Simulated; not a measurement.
# Relaxation around Sc on the Al site in AlP

Sc on the Al site in AlP, a crystal with space group F4̄3m: neutral, in a supercell of 54 atoms. The atoms were relaxed with r²SCAN.

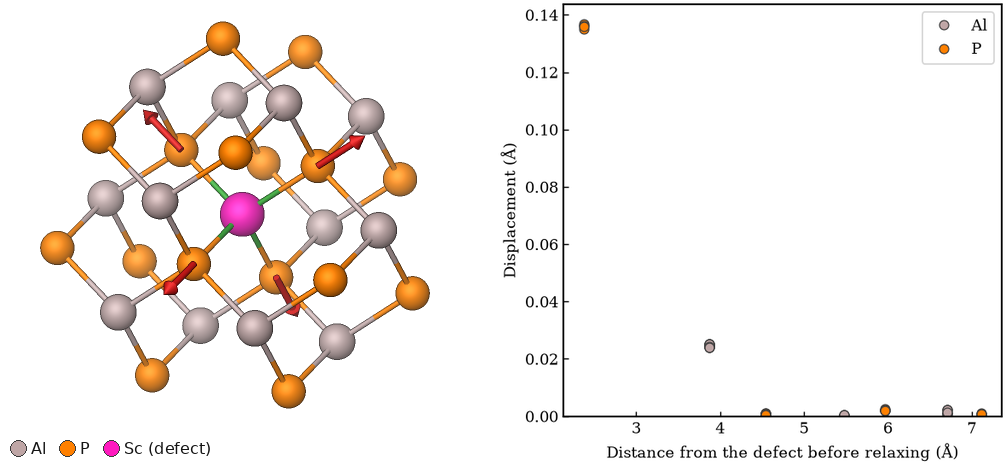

Left: the surroundings of the defect before relaxing, with arrows 11 times as long as the displacements. Right: how far each other atom moves.

The nearest neighbours of the Sc atom are four P. Their distance from it grows from 2.37 to 2.51 Å on average. The largest displacement of another atom is 0.14 Å; beyond 5.8 Å, half the shortest distance between a defect and its periodic image, no atom moves by more than 0.01 Å.

Measured cost: 3.5 min on 4 threads of Arm Neoverse V2, shared host (relaxation of atoms, r2SCAN, ScAl26P27, 54 atoms, k-mesh 2×2×2, cutoff 500 eV).
